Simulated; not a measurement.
# Al10C: single-point calculation

- system: Al10C (slab, 11 atoms in the cell)
- method: DFT PBEsol, scalar-relativistic, plane waves, PAW, no spin polarisation

The structure derives from a Materials Project entry. It belongs to a series of runs on one base structure; here: C lifted by +1.20 A from its best place. Figures and captions count atoms from 1; the log counts them from 0 in places.

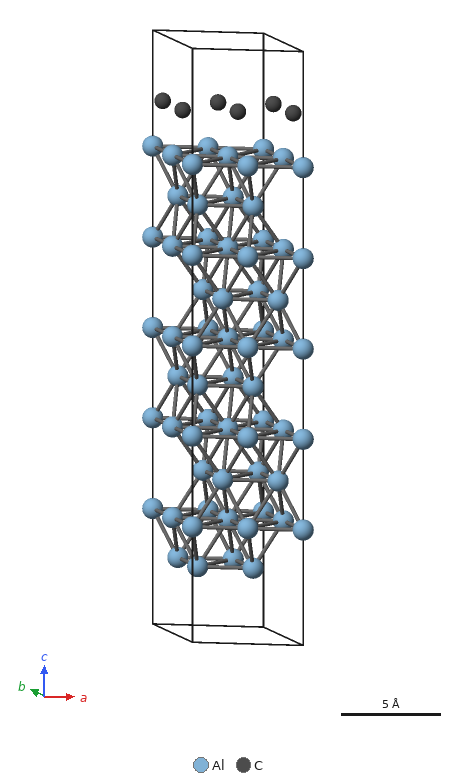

The structure (ball-and-stick view of the 2 × 2 repeat of the cell, with the vacuum cut short, seen slightly off an axis).

Input file:
```yaml
crystal:
  lattice:
    - [2.8362844918, 0.0, 0.0]
    - [-1.4181422459, 2.4562944222, 0.0]
    - [0.0, 0.0, 39.9748362768]
  atoms:
    - { symbol: Al, position: [0.3333333333, 0.6666666667, 0.2126337664] }
    - { symbol: Al, position: [0.0, 0.0, 0.2709338767] }
    - { symbol: Al, position: [0.6666666667, 0.3333333334, 0.329233987] }
    - { symbol: Al, position: [0.0, 0.0, 0.3875340974] }
    - { symbol: Al, position: [0.3333333333, 0.6666666667, 0.4458342076] }
    - { symbol: Al, position: [0.0, 0.0, 0.503520178] }
    - { symbol: Al, position: [0.6666666667, 0.3333333334, 0.5614996803] }
    - { symbol: Al, position: [0.0, 0.0, 0.6197912] }
    - { symbol: Al, position: [0.3333333333, 0.6666666667, 0.6776229413] }
    - { symbol: Al, position: [0.0, 0.0, 0.7366719062] }
    - { symbol: C, position: [0.0, 0.5, 0.800702026] }
basis:
  ecutwfc: 420
kpoints:
  mp_grid: { grid: [12, 12, 1] }
hamiltonian:
  xc: pbesol
scf:
  occupations: { method: gaussian, width: 0.1 }
output:
  forces: true
  stress: true
  eigenvalues: true
  write_density: true
  write_potential: true
  elf: true
  volumetric_format: npy
efield:
  axis: 3
  dipole_correction: true
  ramp_width: 0.04
```

Hardware: 1 thread of Intel Xeon @ 2.50GHz (Skylake/Cascade Lake), 32 GiB of memory available, shared host.

Command:
```bash
dft run input.yaml --threads 1 --pin off --max-ram 2560MiB --backend cpu --events-out ev --progress --plain --runs-dir out
```

What the program printed:
```
Engine: dft, x86_64-unknown-linux-gnu
Pseudopotentials: kind: paw
Pseudopotential: Al, paw, valence charge 3, recommended cutoff 420 eV (normal), Al.paw
Pseudopotential: C, paw, valence charge 4, recommended cutoff 420 eV (normal), C.paw
Functional definition: PBEsol
  exchange = pbesol_x
  correlation = pbesol_c
Crystal: 11 atoms, lattice volume = 278.495 Å³
Basis set: ecut = 420 eV, 5473 PW (Γ), exchange–correlation on 40×40×540 points (8 copies of the dense FFT grid, shifted against one another)
Bands: 28, of which v1, the nominal top of the filled ones, is band 17 counted from 1 (16 counted from 0)
Symmetry: 2 space group operations
Space group: Cm (ITA 8), of the structure as read, at distance tolerance 6.5e-5 Å
k-points: 43 of 144 (time reversal used)
Non-local potential: Al, projectors of the file, l = 0: 2, l = 1: 2, l = 2: 1
Non-local potential: C, projectors of the file, l = 0: 2, l = 1: 2, l = 2: 1
PAW form: soft (Blöchl's): semilocal exchange-correlation on the pseudo side does not see the compensation charge
PAW frozen core: Al, regenerated for the run's functional, and the local potential with it (the file was generated under x = pbe(κ = 0.804, μ = 0.2195149727645171), c = pbe(β = 0.06672455060314922))
PAW frozen core: C, regenerated for the run's functional, and the local potential with it (the file was generated under x = pbe(κ = 0.804, μ = 0.2195149727645171), c = pbe(β = 0.06672455060314922))
PAW one-centre angular grid: Al, 110 points (default); XC on 64 Gauss nodes
PAW one-centre angular grid: C, 110 points (default); XC on 64 Gauss nodes
Initial density: superposition of atomic densities (neutral atoms: chi_scale 0, normalization atom), corrected by the library's trained network
Initial wavefunctions: pseudopotential atomic-orbital guess
Functional: x = pbesol(κ = 0.804, μ = 0.12345679012345678), c = pbesol(β = 0.046)
SCF iter   1: F=—  HF=-5485.495356 eV  |F-HF|=—  |Δ(HF+E_count)|=         —  Δρ=1.34e-2  dr2=1.97e1  ethr=1.77e-3  p=-0.115 e·Å  D=-7.45e-2 V/Å  ΔV_dip=2.98 eV  dr2_dipole=1.60e1  V_vac-E_F(+/−)=7.00/4.02 eV  ⟨swp⟩=11.8  Hψ=8964  notcnv=0  defer=8
efield: sawtooth ramp at fractional position 0.9867 (placed from the atoms, in the widest stretch of the axis that holds none; the zero of the levels goes with the place), width 0.0400; the density the first Hamiltonian is built on has a dipole p = -0.115 e·Å; the dipole correction subtracts the counter field D = -7.45e-2 V/Å, which shifts the + side's vacuum level by +2.98 eV against the − side's; the planar-averaged density in the ramp window peaks in size at 1.4e-5 e/Å³
preconditioner: auto → LDOS  [metal: Δε(μ)=0.016 eV  Ē_g=6.916 eV  σ=0.100 eV  W_gap=0.09  n_scr=24 (ndim 8)  ℏωp=13.0 eV  f_vac=0.313  D(μ)=5.95/eV (n_scr^D=24)  β→1.0]
SCF iter   2: F=—  HF=-5485.331380 eV  |F-HF|=—  |Δ(HF+E_count)|=   1.64e-1  Δρ=6.35e-3  dr2=1.51e0  ethr=1.77e-3  p=-0.085 e·Å  D=-5.55e-2 V/Å  ΔV_dip=2.22 eV  dr2_dipole=1.24e0  V_vac-E_F(+/−)=6.42/4.20 eV  ⟨swp⟩=2.0  Hψ=1764  notcnv=0  defer=82
SCF iter   3: F=—  HF=-5485.313642 eV  |F-HF|=—  |Δ(HF+E_count)|=   1.77e-2  Δρ=8.74e-4  dr2=9.22e-3  ethr=1.77e-3  p=-0.086 e·Å  D=-5.62e-2 V/Å  ΔV_dip=2.24 eV  dr2_dipole=2.92e-3  V_vac-E_F(+/−)=6.40/4.15 eV  ⟨swp⟩=1.8  Hψ=1282  notcnv=0  defer=78
SCF iter   4: F=—  HF=-5485.314213 eV  |F-HF|=—  |Δ(HF+E_count)|=   5.71e-4  Δρ=2.72e-4  dr2=2.42e-3  ethr=2.71e-5  p=-0.085 e·Å  D=-5.52e-2 V/Å  ΔV_dip=2.21 eV  dr2_dipole=2.12e-3  V_vac-E_F(+/−)=6.36/4.15 eV  ⟨swp⟩=2.1  Hψ=1634  notcnv=0  defer=95
SCF iter   5: F=—  HF=-5485.314208 eV  |F-HF|=—  |Δ(HF+E_count)|=   4.87e-6  Δρ=8.94e-5  dr2=5.28e-5  ethr=7.13e-6  p=-0.084 e·Å  D=-5.45e-2 V/Å  ΔV_dip=2.18 eV  dr2_dipole=3.08e-5  V_vac-E_F(+/−)=6.33/4.15 eV  ⟨swp⟩=1.1  Hψ=1073  notcnv=0  defer=95
SCF iter   6: F=—  HF=-5485.314206 eV  |F-HF|=—  |Δ(HF+E_count)|=   2.48e-6  Δρ=3.94e-5  dr2=3.41e-5  ethr=1.55e-7  p=-0.083 e·Å  D=-5.42e-2 V/Å  ΔV_dip=2.17 eV  dr2_dipole=1.41e-5  V_vac-E_F(+/−)=6.31/4.15 eV  ⟨swp⟩=2.4  Hψ=1950  notcnv=0  defer=84
SCF iter   7: F=—  HF=-5485.314205 eV  |F-HF|=—  |Δ(HF+E_count)|=   1.09e-6  Δρ=9.85e-6  dr2=3.28e-6  ethr=1.00e-7  p=-0.083 e·Å  D=-5.41e-2 V/Å  ΔV_dip=2.16 eV  dr2_dipole=1.93e-6  V_vac-E_F(+/−)=6.31/4.15 eV  ⟨swp⟩=1.3  Hψ=1078  notcnv=0  defer=84
SCF iter   8: F=—  HF=-5485.314205 eV  |F-HF|=—  |Δ(HF+E_count)|=   7.43e-8  Δρ=2.39e-6  dr2=1.25e-7  ethr=9.65e-9  p=-0.083 e·Å  D=-5.41e-2 V/Å  ΔV_dip=2.16 eV  dr2_dipole=5.62e-8  V_vac-E_F(+/−)=6.31/4.15 eV  ⟨swp⟩=1.8  Hψ=1536  notcnv=0  defer=84
SCF iter   9: F=-5485.314205 eV  HF=-5485.314205 eV  |F-HF|=3.41e-9  |Δ(HF+E_count)|=   4.79e-8  Δρ=7.89e-7  dr2=5.99e-9  ethr=2.94e-10  p=-0.083 e·Å  D=-5.41e-2 V/Å  ΔV_dip=2.16 eV  dr2_dipole=4.08e-11  V_vac-E_F(+/−)=6.31/4.15 eV  ⟨swp⟩=22.9  Hψ=11125  notcnv=0
SCF 1 converged in 9 iterations: F = -5485.314205 eV  dr2 = 5.99e-9
  greatest PAW one-centre occupation: 0.765 electrons in one spin orbital (limit 2), on the C atom at site 10 (counted from 0), in its partial waves of l = 0
WARN: The output density's exchange-correlation potential varies sharply where the density is thin. Do not read a vacuum level from v_tot or v_xc, or from such a field of the output density. On a cell that repeats whose density bears no net charge and no dipole along the vacuum's axis use v_es (v_loc + v_h of the components); under efield.dipole_correction with no amplitude use v_es + v_field, which holds any external_charges[].barrier, or the levels of the report's work_function block, which leave it out; under a non-zero efield.amplitude the vacuum is tilted and has no level; on a cell that repeats and bears such a dipole with no correction it is tilted too, and efield.dipole_correction with no amplitude gives each side of its ramp a level where efield: is served; in a cell that repeats whose density bears a net charge (total_charge, or a fill off its count) it is curved and has none; of a slab under crystal.periodic whose density bears no net charge use v_es, which has a level on each side, short of where the two are joined; of another it falls or rises all the way out and has none; of a slab beside external_charges read slab_vacuum_level instead, which it has where they leave it neutral. The grid or the basis barely resolves most such structure, and the values can differ between equally converged runs; as a rule a tighter scf.convergence.dr2_threshold does not remove it. Where the density itself ripples (under the LDA too) a higher basis.ecutwfc lessens it. The files hold the spikes' plane waves up to the density's cutoff. Files: v_tot_of_output_density and the like, and their columns of v_z.tsv (output.write_potential); v_xc_of_output_density and the like, and their columns of v_comp_z.tsv (output.write_potential_components). Measured: with its Gaussian average of σ = 0.25 Å subtracted twice, the exchange-correlation potential is over 0.1 eV at 6 of the grid points where the equally averaged density (valence and model cores) is under 1e-3 e/Å³, and 0.312 eV at the most among them, at an averaged density of 4.8e-8 e/Å³. The input density's (outcome.potential() and, of a run that writes arrays, v_tot and v_xc) is over 0.1 eV, so measured, at 1 points of its own thin density, 0.104 eV at the most. See output.write_potential in the manual, Limitations
SCF converged after 9 iterations
Free energy (F): -5485.314205 eV
Harris-Foulkes:  -5485.314205 eV  (|F-HF|=3.41e-9)
Internal energy: -5485.284957 eV  (E = F + TS)
E sigma→0 (E₀):  -5485.299581 eV
Entropy (-TS):   -0.029248 eV (-2.659 meV/atom)
Fermi energy:    2.891783 eV
Dipole field:    D = -0.054094 V/Å  (p = -0.083254 e·Å, saw-weighted, corrected)
Work function:   Φ+ = 6.3099 eV   Φ− = 4.1475 eV
Levels:          The Fermi level and band energies are counted from a zero that moves with the ramp; work functions are not
--- Per-component energies (eV) ---
  E_band       = -50.572096
  E_kinetic    = 295.419742
  E_local      = -11826.525765  (includes V_loc(G=0)·N_el)
  E_nonlocal   = 132.750586
  E_hartree    = 5864.217693
  E_xc         = -434.567386
  E_vxc        = -341.347872  (∫ρ·V_xc dr)
  E_paw        = -4639.959991  (= ΣΔE_a)
  E_vpaw       = -39.765390  (= ΣTr[D̂ρ^β])
  E_aug_tail   = -0.000025  (compensation charges beyond the density's cutoff)
  E_efield     = 0.002252  (sawtooth field / dipole correction)
  E_vefield    = 0.462776  (∫n·V_field dr)
  E_ewald      = 5123.165447
  E_core_change = 0.212491  (= ΣΔE_core)
  E_smearing   = -0.029248  (= −TS)
  E_closure    = -0.000000  (closes the sum)
  Σ components = -5485.314205   (vs F -5485.314205, Δ=0.00e0)
--- Forces (eV/Å), atoms counted from 1 ---
  atom   1  Al    -0.00333572    -0.00192588    -0.01786161
  atom   2  Al     0.00136144     0.00078603     0.04076938
  atom   3  Al     0.00050312     0.00029048    -0.00021050
  atom   4  Al     0.00038799     0.00022401    -0.00335350
  atom   5  Al    -0.00732594    -0.00422964    -0.05911635
  atom   6  Al     0.00048814     0.00028183     0.00230840
  atom   7  Al    -0.00051699    -0.00029848     0.05611433
  atom   8  Al    -0.00143239    -0.00082699    -0.06023412
  atom   9  Al     0.06623996     0.03824366     0.05293733
  atom  10  Al    -0.00428352    -0.00247309     1.48318058
  atom  11  C     -0.05208441    -0.03007095    -1.49452695
  max |Σ_I F_I| component: 6.98e-6 eV/Å
--- Stress (GPa, compression-positive) ---
       -2.073608       0.253902      -0.096548
        0.253902      -2.366789      -0.055742
       -0.096548      -0.055742      -2.146684
  P = ⅓ Tr σ = -2.1957 GPa (-21.957 kbar)
--- Band table (eV; the first three rows and the last of 43) ---
  k-point 0: bands = ["-8.2802", "-8.0675", "-7.7995", "-7.5137", "-7.1921", "-6.6689", "-6.0050", "-5.2412", "-4.3346", "-3.3397", "-2.1948", "-1.1736", "0.0870", "1.2436", "2.3436", "3.5456", "4.8818", "6.1461", "6.1612", "6.1835", "7.0828", "7.9276", "8.6666", "9.2416", "9.7182", "10.7641", "11.2567", "12.4355"]
  k-point 1: bands = ["-8.1103", "-7.8986", "-7.6359", "-7.3666", "-7.0344", "-6.5050", "-5.8400", "-5.0762", "-4.1702", "-3.1761", "-2.0311", "-1.0173", "0.2414", "1.3899", "2.4830", "3.6854", "5.0174", "5.7687", "6.0887", "6.3156", "7.2388", "8.0769", "8.8207", "9.3868", "9.8472", "10.8379", "11.1490", "11.2286"]
  k-point 2: bands = ["-7.6020", "-7.3946", "-7.1574", "-6.9303", "-6.5554", "-6.0129", "-5.3458", "-4.5825", "-3.6784", "-2.6871", "-1.5433", "-0.5504", "0.6994", "1.8196", "2.8911", "4.0830", "4.7569", "5.4584", "5.8604", "6.6770", "7.6164", "8.0887", "8.1585", "8.4586", "8.5730", "8.8952", "9.3145", "9.4289"]
  k-point 42: bands = ["-4.6703", "-2.3362", "-2.2501", "-2.1202", "-2.0430", "-1.8304", "-1.7658", "-1.4221", "-1.3624", "-0.9158", "-0.8918", "-0.0913", "-0.0576", "0.4286", "0.5827", "0.8064", "1.4189", "1.7863", "2.3930", "2.6098", "3.1506", "3.6690", "4.0871", "4.7848", "5.0184", "5.0675", "6.0142", "6.2141"]
```

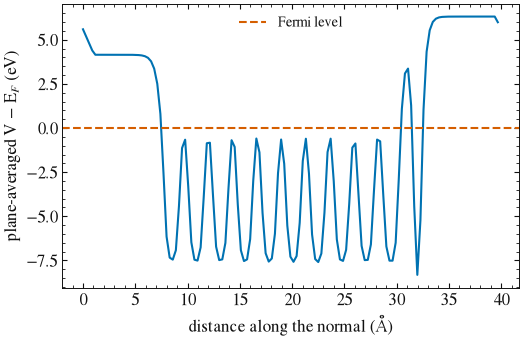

Plane average of the electrostatic potential energy of an electron across the cell, from the Fermi level. The vacuum level lies 6.31 eV above the Fermi level on the upper side and 4.15 eV on the lower.

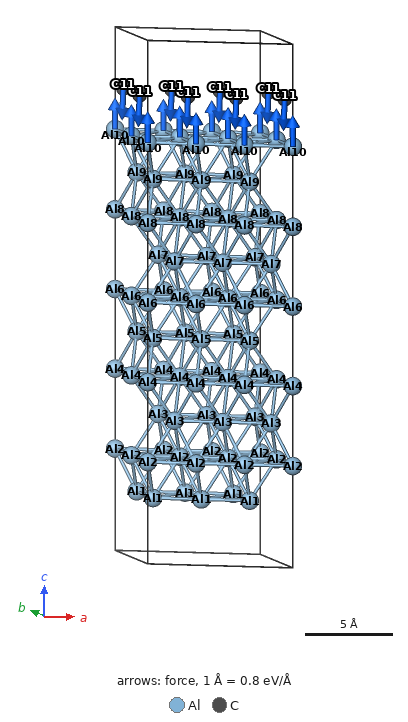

Forces on the atoms as blue arrows (ball-and-stick view of the 3 × 2 repeat of the cell, with the vacuum cut short, seen slightly off an axis; atoms are numbered from 1 in the order of the input); the smallest are left out. The largest act on C11 (1.50 eV/Å); Al10 (1.48 eV/Å). The geometry is not a stationary point of this energy.

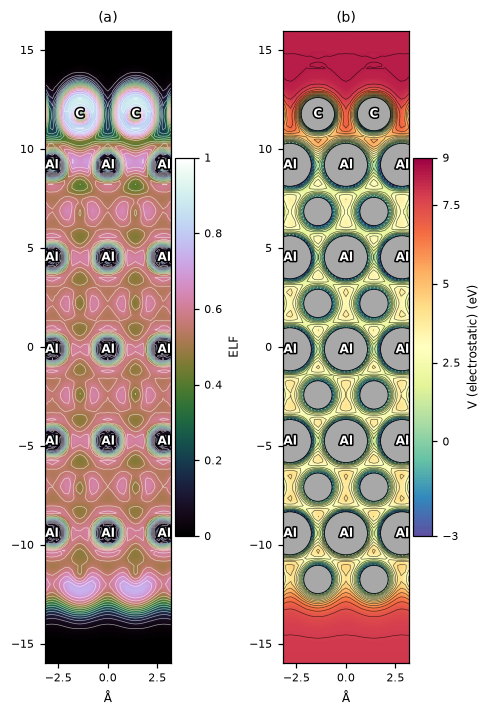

(a) electron localisation function; (b) electrostatic potential (local pseudopotential plus Hartree) felt by an electron on the (100) plane of the calculation cell, a cut from vacuum to vacuum. Grey discs, where drawn, cover atomic cores. Al–Al (2.84 Å): the ELF is about 0.60 at the midpoint (no localised pair between them). In a PAW calculation such maps are meaningful between the atoms, not at the nuclei.

Summary:

- outcome: converged
- electrons treated: 34
- free energy: −5485.3142 eV
- work function, top face: 6.31 eV
- work function, bottom face: 4.15 eV
- Fermi energy: 2.892 eV
- gap on the k-point mesh: none (metallic)
- work function (upper face): 6.31 eV
- largest force (length of the vector): 1.496 eV/Å
- wall time: 41 s
- peak memory: 0.63 GiB

Notes:

Warnings of the run: the exchange-correlation potential is rough where the density is thin.
